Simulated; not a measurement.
# Charge state −1 of Cu_Zr in ZrO2 (P2_1/c), part 2 of 2

How does the lattice of ZrO2 (P2_1/c) respond to Cu_Zr at charge −1, and which states lie at the filling edge? The model is a cell of 96 host atoms with 1 Zr taken out and 1 Cu put in.

Plane-wave PAW DFT, r2SCAN; relaxation and single points of a defect supercell at fixed charge in a uniform background.

So far: Starting point; Relaxing the atoms, r2SCAN.

**2. Relaxing the atoms, r2SCAN (continued)**

Level of this step: plane-wave PAW DFT, r2SCAN; relaxation of all atoms of a defect supercell at fixed charge in a uniform background; PAW set soft_1.

The steps of the relaxation:

| step | energy less that of the first step (eV) | largest force component (eV/Å) |
| --- | --- | --- |
| 1 | 0.0000 | 1.9755 |
| 2 | -1.3822 | 1.3763 |
| 3 | -2.5186 | 0.3589 |
| 4 | -2.5579 | 0.2003 |
| 5 | -2.5988 | 0.0666 |
| 6 | -2.6019 | 0.0357 |
| 7 | -2.6023 | 0.0168 |

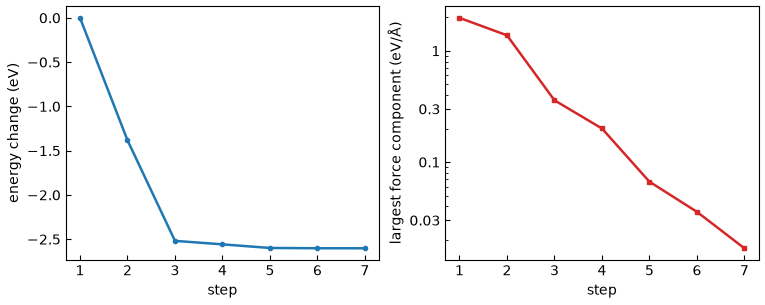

Energy and largest force along the relaxation.

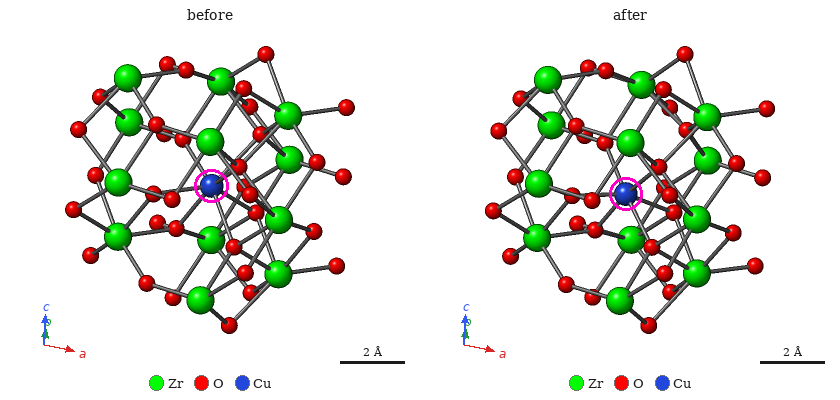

Before and after: the atoms that start within 5 Å of the centre. Cu88, which moves most, is ringed if it is among them.

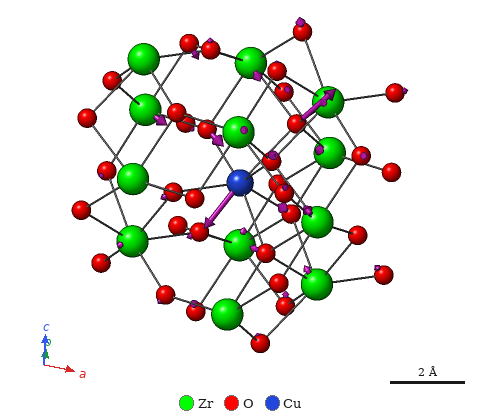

Displacements in the relaxation from the typed sites near the centre, exaggerated, the mean shift taken out; the longest in the cell stands for 0.28 Å.

The atoms that moved most (Å, from the sites as typed, ahead of the random displacement, the mean shift of all atoms taken out):

| atom | dx | dy | dz | length |
| --- | --- | --- | --- | --- |
| Cu88 | -0.119 | -0.087 | -0.240 | 0.281 |
| O93 | 0.155 | 0.152 | 0.175 | 0.279 |
| O90 | 0.084 | -0.076 | -0.029 | 0.117 |
| Zr38 | 0.081 | -0.052 | -0.015 | 0.098 |
| O95 | 0.060 | 0.068 | -0.018 | 0.092 |
| O91 | -0.061 | -0.041 | 0.043 | 0.085 |
| Zr62 | -0.051 | 0.061 | 0.019 | 0.082 |
| Zr87 | 0.038 | -0.061 | -0.026 | 0.077 |

The largest force component ends at 0.0168 eV/Å, within the tolerance of 0.02 eV/Å. The energy fell by 2.60 eV, counted from the randomly displaced start.

Neighbours of Cu88 at the end:

| atom | distance (Å) |
| --- | --- |
| O24 | 1.927 |
| O77 | 1.966 |
| O90 | 2.039 |
| O58 | 2.111 |
| O91 | 2.131 |
| O68 | 2.262 |
| O93 | 2.809 |
| Zr1 | 3.121 |

**3. Levels and charges at this geometry**

Defect states can disperse in a cell of this size, so the energy is taken again at a 2×2×2 shifted mesh, on the relaxed structure. This run also reports how far each state near the gap is spread, and the spin density at the nuclei.

The sampling is now a 2×2×2 shifted mesh.

qm1_M2.point/input.yaml

```yaml
crystal:
  checkpoint: "../qm1_M2.relax.run"
  host: checkpoint
total_charge: -1
basis:
  ecutwfc: 500
  xc_grid: 2
hamiltonian:
  xc: r2scan
  pseudopotentials: { kind: paw, paw: { folder: soft_1 } }
kpoints:
  mp_grid: { grid: [2, 2, 2], shift: [0.5, 0.5, 0.5] }
magnetization:
  spin_polarized: true
  initial_magnetization: 2
  spin_locking: { lock_magnetization: hard }
scf:
  occupations: { method: fermi_dirac, width: 0.01 }
  max_iter: 60
output:
  forces: true
  eigenvalues: true
  charged_corrections:
    epsilon: [[5.41, 0.0, 0.17], [0.0, 5.46, 0.0], [0.17, 0.0, 5.06]]
    static_epsilon: [[24.57, 0.0, 1.56], [0.0, 22.75, 0.0], [1.56, 0.0, 17.9]]
    defect_position: [0.638072, 0.521056, 0.60488]
  eigenstates: { localisation: true }
  populations: true
  efg: {}
  band_densities: [{ bands: [v1, v1] }, { bands: [c1, c1] }]
  write_density: true
  write_potential: true
  volumetric_format: npy
checkpoint:
  read: "../qm1_M2.relax.run"
  write: "../qm1_M2.point.run"
  compress: false
  write_wavefunctions: false
  write_every: 100000
```

On the command line:

```
> dft run input.yaml --threads 5 --pin off --max-ram 37683MiB --backend cuda --events-out ev --progress --plain --runs-dir out
```

Numbers of over 12 decimals in the logs are rounded to 6 here.

What it wrote:

```text
[...]
crystal.checkpoint: the structure is that of <dir>, a `relax` run, at its step 7: its result, under r2scan at a charge of -1 e; 96 atoms read, 1 with a starting moment; crystal.structure_sha256 for this input is
Zr: output.efg is read without spin–orbit coupling, which moves field gradients at and beside such atoms by some per cent and up to a factor of two; PAW files take it under magnetization.noncollinear and magnetization.spin_orbit
[...]
concurrent solve slots: 4 of 5 are kept, ahead of what memory takes: no pass of the eigensolver takes more rounds on 4
[...]
GPU FFT provider: cuFFT
GPU libraries: cuBLAS 13.8.2, cuFFT 12.4.0, cuSOLVER 12.3.4
Crystal: 96 atoms, lattice volume = 1132.759 Å³
Basis set: ecut = 500 eV, 28759 PW (Γ), exchange–correlation on 160×160×160 points (8 copies of the dense FFT grid, shifted against one another)
Bands: 485, of which v1, the nominal top of the filled ones, is band 388 counted from 1 (387 counted from 0)
Symmetry: 1 space group operations
[...]
k-points: 4 of 8 (time reversal used)
[...]
Stability of the state it starts from, as read at its close in the collinear treatment: not read, because the mixer in use, unlike msr1, does not test its closes by its own steps (another_mixer); its run was given moments
Starting moments: Σ|m| = 2 μB on 1 of 96 sites; this step starts from the density that it was given
[...]
GPU buffer pool allocated for 512000 grid points (all kernels)
[...]
SCF iter   5: F=-173238.265943 eV  HF=-173238.265943 eV  |F-HF|=2.83e-8  |Δ(HF+E_count)|=   1.72e-7  Δρ=1.56e-6 (↑1.47e-6 ↓1.56e-6)  dr2=5.83e-8  dr2_τ=1.01e-9  dr2_m=2.88e-9  M=2.000 μB ∫|m|=2.232 μB  ethr=1.29e-11  ⟨swp⟩=6.4  Hψ=22796  notcnv=0
SCF 1 converged in 5 iterations: F = -173238.265943 eV  dr2 = 5.83e-8
[...]
this state was not tested for a lower state beside it, because the mixer in use, unlike msr1, does not test its closes by its own steps (another_mixer; see scf.mixing.algorithm and scf.lower_state_search)
SCF converged after 5 iterations
Magnetization: 2.0000 μB (389.0000 up, 387.0000 down)
Absolute magnetization: 2.2322 μB (∫|ρ↑−ρ↓|, with the PAW one-centre terms)
[...]
Per-site moments (μB) at R_I (Å): [(-0.00216799, 0.848467), (-4.1944449965159266e-5, 0.845001), (0.000176753, 0.844321), [... 93 left out ...]
Free energy (F): -173238.265943 eV
[...]
Internal energy: -173238.265943 eV  (E = F + TS)
E sigma→0 (E₀):  -173238.265943 eV
Fermi energy:    10.500537 (↑ 11.992720, ↓ 10.500086) eV
[...]
--- Forces (eV/Å), atoms counted from 1 ---
  atom   1  Zr    -0.01672093    -0.00869882    -0.00491575
  atom   2  Zr    -0.00339476    -0.00450975     0.00750461
  [... 21 atoms left out ...]
  atom  24  O     -0.00806430    -0.00971921    -0.00874674
  [... 33 atoms left out ...]
  atom  58  O      0.00343206     0.00530393    -0.00383429
  [... 9 atoms left out ...]
  atom  68  O      0.00731704    -0.00232137     0.01405592
  [... 8 atoms left out ...]
  atom  77  O      0.00889102    -0.00053764     0.01183381
  [... 9 atoms left out ...]
  atom  87  Zr     0.00483182    -0.00503863    -0.00358547
  atom  88  Cu    -0.00148229     0.01166130     0.00286603
  [... 1 atom left out ...]
  atom  90  O      0.00320976     0.00701017     0.00170156
  atom  91  O      0.01231810     0.00614174    -0.01006767
  [... 1 atom left out ...]
  atom  93  O     -0.00193799    -0.00127216    -0.00465131
  [... 3 atoms left out ...]
  max |Σ_I F_I| component: 5.46e-4 eV/Å
--- PAW observables at the nuclei: V_zz in 10²¹ V/m², potentials from the cell's mean, atoms counted from 1 ---
  atom   1  Zr V_zz =    +5.413510   η = 0.1475   by run symmetry: allowed
            electrostatic potential = -5924.470783 V   contact ρ = 508398.922999 e/Å³   contact ρ_s (e/Å³): all electrons -0.096079, valence -0.099211
  [... 44 lines on atoms farther from the defect left out ...]
  atom  24  O  V_zz =    +6.768070   η = 0.3001   by run symmetry: allowed
[...]
atom  58  O  V_zz =    +4.784105   η = 0.2250   by run symmetry: allowed
[...]
atom  68  O  V_zz =    +2.941085   η = 0.4302   by run symmetry: allowed
[...]
atom  77  O  V_zz =    +7.404018   η = 0.3829   by run symmetry: allowed
[...]
atom  87  Zr V_zz =    -6.326781   η = 0.6849   by run symmetry: allowed
[...]
atom  88  Cu V_zz =    -1.564026   η = 0.6312   by run symmetry: allowed
[...]
atom  90  O  V_zz =    +8.072538   η = 0.2298   by run symmetry: allowed
[...]
atom  91  O  V_zz =    +3.535070   η = 0.0942   by run symmetry: allowed
[...]
atom  93  O  V_zz =    -3.603760   η = 0.2479   by run symmetry: allowed
[...]
F Makov-Payne    = n/a  (the rows are of the electrons' constant alone; dft place-levels tells what screens the charge)
[...]
--- Band table (eV; the first three rows and the last of 8) ---
[...]
[... further k-points left out ...]
--- Löwdin populations: 96 sites ---
  site symbol       q [e]    m [muB]
     0     Zr     10.4720    -0.0099
     1     Zr     10.4606    -0.0001
  [... 21 atoms left out ...]
    23      O      6.7471     0.2136
  [... 33 atoms left out ...]
    57      O      6.7742     0.1273
  [... 9 atoms left out ...]
    67      O      6.7858     0.0933
  [... 8 atoms left out ...]
    76      O      6.7099     0.2884
  [... 9 atoms left out ...]
    86     Zr     10.4662    -0.0023
    87     Cu     17.5063     0.8499
  [... 1 atom left out ...]
    89      O      6.7632     0.2038
    90      O      6.7930     0.1313
  [... 1 atom left out ...]
    92      O      6.7218     0.0039
  [... 3 atoms left out ...]
  spilling = 0.004267 (of n_electrons = 776.000000)
--- Band densities, each state counted as filled ---
  window                                       electrons  max residual (eV)  cut levels
  bands: [v1, v1]                    1.000000 + 1.000000             3.2e-5           0
  bands: [c1, c1]                    1.000000 + 1.000000             2.5e-5           0
```

It took 32 s on 1 × NVIDIA H100 80GB HBM3 with 5 threads of AMD EPYC 7R13 (Zen 3), shared host; peak memory 4.1 GiB.

The column dr2 measures how far the density is from self-consistency, as an energy; F and HF (Harris–Foulkes) agree once it is small.

Under r2SCAN at a 2×2×2 shifted mesh the largest force component on this structure is 0.02 eV/Å.

From eigenstates.tsv, first k-point; energies on the run's zero. The participation number counts the atoms that a state is spread over, of 96; bands count from 0.

| spin | band | energy (eV) | occupation | participation | largest share on | share |
| --- | --- | --- | --- | --- | --- | --- |
| down | 381 | 9.557 | 1.00 | 39.4 | O68 | 0.07 |
| down | 382 | 9.607 | 1.00 | 34.0 | O24 | 0.08 |
| down | 383 | 9.638 | 1.00 | 22.1 | O90 | 0.15 |
| down | 384 | 9.707 | 1.00 | 12.7 | O93 | 0.24 |
| down | 385 | 9.800 | 1.00 | 26.5 | O95 | 0.08 |
| down | 386 | 9.864 | 1.00 | 15.2 | O90 | 0.20 |
| down | 387 | 11.131 | 0.00 | 3.7 | Cu88 | 0.48 |
| down | 388 | 11.370 | 0.00 | 3.6 | Cu88 | 0.49 |
| down | 389 | 14.159 | 0.00 | 55.5 | Zr74 | 0.03 |
| down | 390 | 14.273 | 0.00 | 61.5 | Zr63 | 0.03 |
| down | 391 | 14.359 | 0.00 | 60.6 | Zr4 | 0.03 |
| up | 383 | 9.571 | 1.00 | 42.3 | O90 | 0.05 |
| up | 384 | 9.659 | 1.00 | 17.4 | O90 | 0.14 |
| up | 385 | 9.675 | 1.00 | 21.1 | O93 | 0.16 |
| up | 386 | 9.750 | 1.00 | 26.7 | O24 | 0.11 |
| up | 387 | 9.798 | 1.00 | 32.5 | O90 | 0.09 |
| up | 388 | 9.842 | 1.00 | 29.7 | Cu88 | 0.07 |
| up | 389 | 14.153 | 0.00 | 55.7 | Zr74 | 0.03 |
| up | 390 | 14.269 | 0.00 | 61.4 | Zr63 | 0.03 |
| up | 391 | 14.356 | 0.00 | 60.8 | Zr4 | 0.03 |
| up | 392 | 14.456 | 0.00 | 46.6 | Zr27 | 0.05 |
| up | 393 | 14.510 | 0.00 | 44.8 | Zr74 | 0.05 |

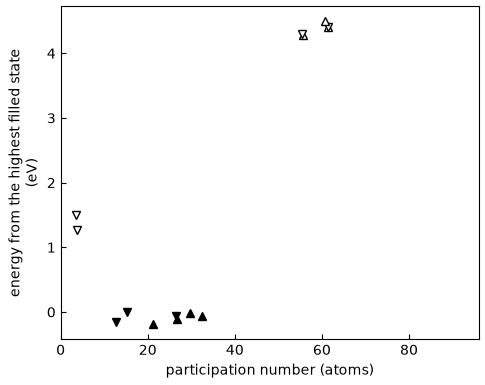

States next to the filling edge at the first k-point: energy against spread. Filled marks are occupied, open marks empty; triangles up and down are the spins.

Under r2SCAN at the first k-point of a 2×2×2 shifted mesh, the highest filled state is spin down, spread over 15 of 96 atoms, and the lowest empty one, 1.27 eV above it, is spin down, spread over 4 of 96 atoms.

Löwdin populations of the atoms near the centre, and their excess over far atoms of the same element, which can also hold differences between inequivalent host sites (the log counts sites from 0):

| atom | distance from the centre (Å) | electrons | excess |
| --- | --- | --- | --- |
| Cu88 | 0.29 | 17.506 | - |
| O90 | 1.94 | 6.763 | 0.028 |
| O91 | 2.09 | 6.793 | 0.058 |
| O24 | 2.10 | 6.747 | 0.012 |
| O68 | 2.11 | 6.786 | 0.051 |
| O77 | 2.19 | 6.710 | -0.025 |
| O58 | 2.23 | 6.774 | 0.039 |
| O93 | 2.53 | 6.722 | -0.013 |

The largest moments in the atoms' spheres: Cu88 0.99, O77 0.23, O24 0.17, O90 0.17, O91 0.11, O58 0.11 μB.

Contact couplings A = (2/3) μ0 ge μB gN μN ρs / (2S h), for each element's most abundant magnetic isotope:

| atom | isotope | distance from the centre (Å) | contact spin density (e/Å³) | A (MHz) |
| --- | --- | --- | --- | --- |
| Cu88 | 63Cu | 0.29 | -2.21 | -194.0 |
| O24 | 17O | 2.10 | 0.745 | -33.4 |
| O90 | 17O | 1.94 | 0.708 | -31.8 |
| O77 | 17O | 2.19 | 0.679 | -30.5 |
| O58 | 17O | 2.23 | 0.534 | -24.0 |
| O91 | 17O | 2.09 | 0.428 | -19.2 |
| O68 | 17O | 2.11 | 0.343 | -15.4 |
| Zr14 | 91Zr | 3.93 | 0.383 | -11.8 |
| Zr38 | 91Zr | 3.84 | 0.101 | -3.1 |
| Zr1 | 91Zr | 3.38 | -0.0961 | 3.0 |

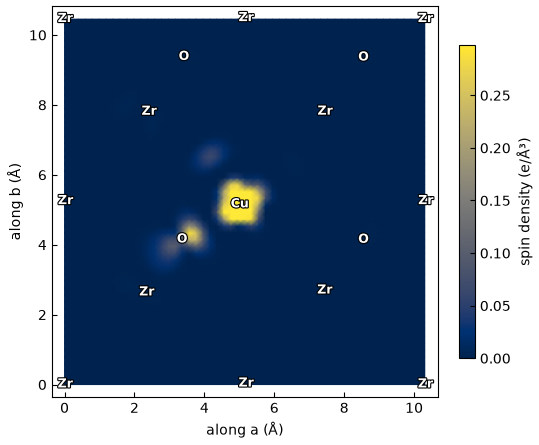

Spin density in the ab plane at fractional z = 0.605, through the centre, with atoms of Zr and O and Cu within 0.45 Å of it.

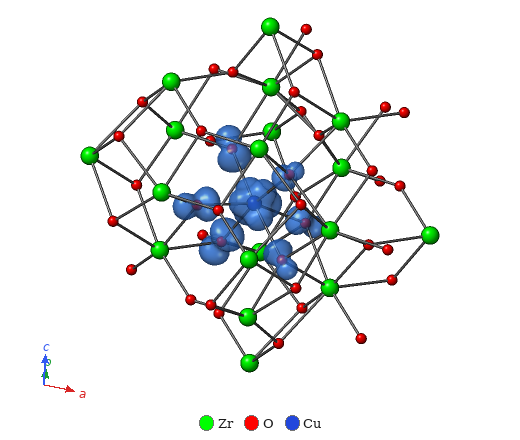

Surface of spin density = 0.072 e/Å³, which holds about 70 % of the integral of its size. Atoms within 5.5 Å of the centre are drawn.

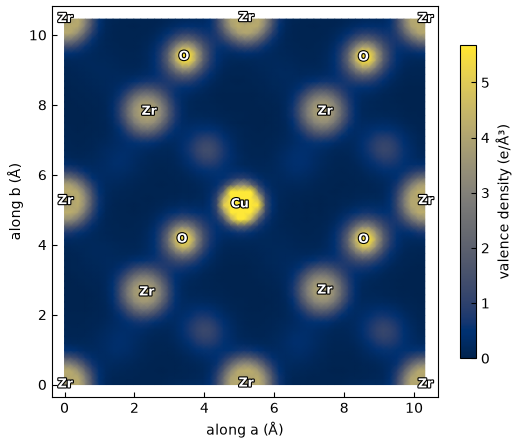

Valence density in the ab plane at fractional z = 0.605, through the centre, with atoms of Zr and O and Cu within 0.45 Å of it. It is the smooth field of the valence electrons, not physical close to the nuclei.

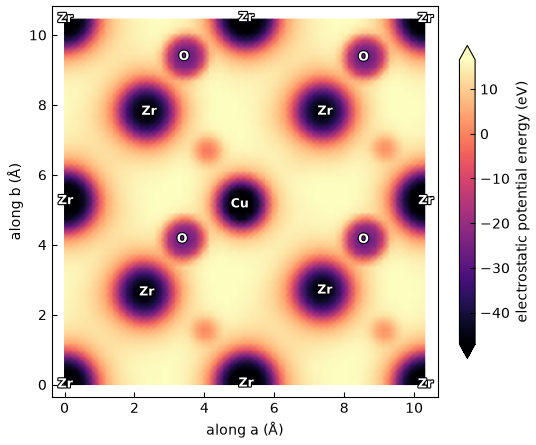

Electrostatic potential energy in the ab plane at fractional z = 0.605, through the centre, with atoms of Zr and O and Cu within 0.45 Å of it. With pseudopotentials it is smooth inside the atoms' cores, unlike the true potential.

From the caveats of place-levels on the r2SCAN run of this state at a 2×2×2 shifted mesh, each cut to its opening words:

- charge −1 (2 μB): it parts from the run at its places by a charge that spreads by about 3.4 Å along one vector (1.8 Å or more is wide), by its potential at epsilon [[5.41, 0, [...]
- charge −1 (2 μB): its displacements don't fall off away from the defect: farther atoms stand 0.019 Å off the host's places
- charge −1 (2 μB): flagged: stability check not made

**4. Summary of results**

- charge: −1
- total moment: 2.00 μB, locked in the input
- energy gained in the first finished relaxation of this state as set up: 2.60 eV, from the randomly displaced start
- largest displacement from the ideal sites: 0.28 Å
- neighbours of Cu88: O 1.93, O 1.97, O 2.04, O 2.11, O 2.13, O 2.26 Å
- correction by place-levels, image charge and alignment (r2SCAN): 0.21 eV
- move of Cu88 off its site: 0.28 Å
- highest filled state at the first k-point: spin down, spread over 15 of 96 atoms
- lowest empty state at the first k-point: 1.27 eV above it, spin down, spread over 4 of 96 atoms
- largest moment in an atom's sphere: 0.99 μB on Cu88
- largest contact hyperfine coupling: -194 MHz (63Cu, Cu88)

What this shows: At charge −1 the cell relaxes by 2.60 eV from its start (a figure that depends in part on that start) in its first finished relaxation; after the last one (r2SCAN) atoms stand up to 0.28 Å from the ideal sites; at the first k-point the highest filled state is spread over 15 of 96 atoms and the lowest empty one lies 1.27 eV above it. place-levels (r2SCAN) holds charge −1 at 2 μB (lowest) and 0 μB (0.48 eV over the lowest), and puts (0/−1) at 0.17 eV and (−1/−2) at 1.43 eV above the valence top, with a gap of 4.16 eV. The energy fell by 2.602 eV from the randomly displaced start; against the sites as typed, Cu88 ends farthest off, by 0.28 Å, once the mean shift is taken out. Against a neutral run at the same places, place-levels reads the difference in charge as wide (3.36 Å where it is widest against the cell, wide from 1.81 Å); the carrier so read can be that of either run. Limits: r2SCAN makes the gap too small and tends to spread out bound carriers.

[Logs are printed without paths, hosts, clocks, repeated set-up lines and the standing remarks that a program may print on its own settings, such as how far it seeks lower states.]

[Hosts, paths, dates, database ids (printed as entryN), source tags and the programs' standing remarks are cut or masked in the printed files.]

[A defect's name tells the site on which it was built; relaxed atoms can leave that site.]

[For some hosts the program warned that the k-mesh of the response run may be too coarse for force constants and the static dielectric constant; such warnings are not shown here.]
